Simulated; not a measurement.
# Which axis? Three views of Li₂NH

Li₂NH, orthorhombic, space group Imm2 (No. 44), a = 3.541 Å, b = 5.485 Å and c = 3.189 Å. The picture shows the structure after relaxing cell and atoms with PBEsol.

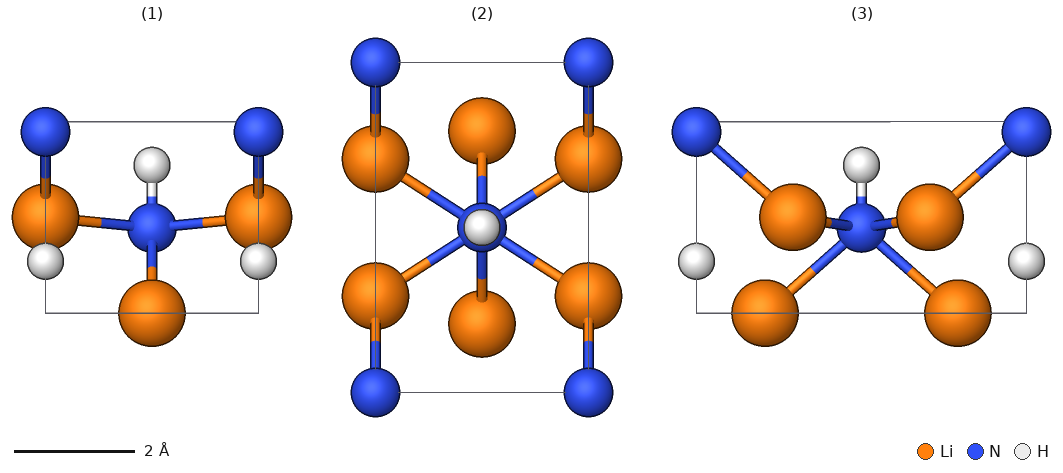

**Panel (1) looks down which axis?** Down b: its outline is spanned by a and c (3.54 by 3.19 Å), which the scale bar confirms.

**Panel (2) looks down which axis?** Down c: its outline is spanned by a and b (3.54 by 5.49 Å), which the scale bar confirms.

**Panel (3) looks down which axis?** Down a: its outline is spanned by b and c (5.49 by 3.19 Å), which the scale bar confirms.

Atoms that lie behind one another merge in such a view: the 16 balls drawn show at 10 places down a, 9 places down b and 11 places down c.

The run says nothing on whether this crystal structure is the stable one.

Measured cost: 9.1 s on 2 threads of Arm Neoverse V2, shared host (cell relaxation, PBEsol, Li2HN, 4 atoms, k-mesh 10×10×10, cutoff 420 eV).
